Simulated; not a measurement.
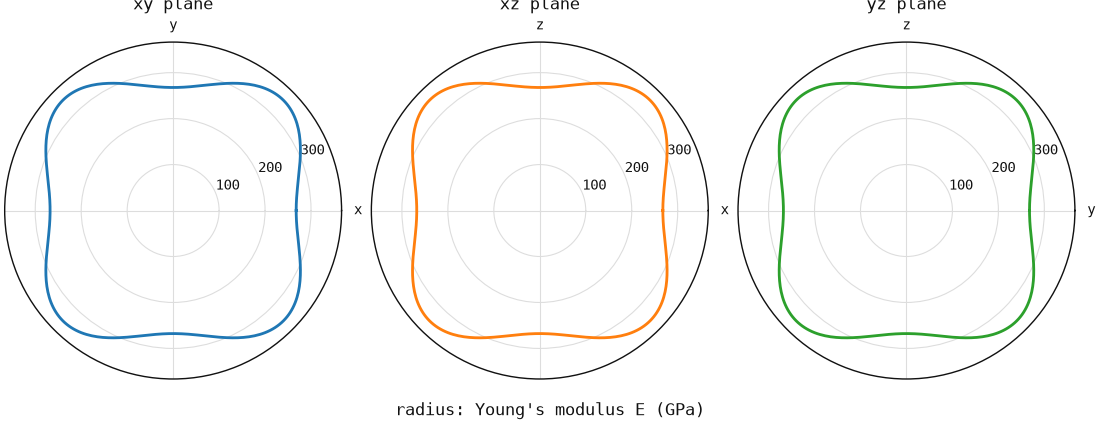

The picture above shows the Young's modulus as a function of direction in the xy, xz and yz planes for ZrPt₃, space group Pm-3m (No. 221).

Starting cell:
```
CELL_PARAMETERS angstrom
3.96187 0.00000 0.00000
0.00000 3.96187 0.00000
0.00000 0.00000 3.96187
ATOMIC_POSITIONS crystal
Zr 0.00000 0.00000 0.00000
Pt 0.00000 0.50000 0.50000
Pt 0.50000 0.00000 0.50000
Pt 0.50000 0.50000 0.00000
```

How it was computed, with an electronic-structure code: elastic stress-strain coefficients at zero temperature from small strains of the given cell, Voigt order xx yy zz yz xz xy, Cartesian axes of the cell vectors; plane waves with PAW datasets, Γ-centred k mesh. Level: LDA, no spin polarisation.

```json
{"setting": "wave cutoff", "value": "420 eV"}
{"setting": "k mesh", "value": "10×10×10"}
{"setting": "occupations", "value": "Fermi–Dirac"}
{"setting": "smearing width", "value": "0.15 eV"}
{"setting": "ions", "value": "relaxed"}
{"setting": "strain amplitude", "value": "0.005"}
```

Between which limits does E lie over all directions?

Answer. Over all directions E runs from 268 to 373 GPa, a ratio of 1.39.

What is E along the Cartesian axes and along their diagonal?

Answer. E is 268 GPa along x, y and z alike, and 373 GPa along the body diagonal x + y + z.

Caveats: metal sensitive to the k mesh.

The LDA elastic-constant run behind this (4 atoms in its input) needed 84 s on one thread of Arm Neoverse V2, with a peak memory of 0.63 GiB. Command: `dft run input.yaml --threads 1 --pin off --max-ram 3072MiB --backend cpu --events-out ev --progress --plain --runs-dir out`. The host was shared with other jobs. The program was a development build.
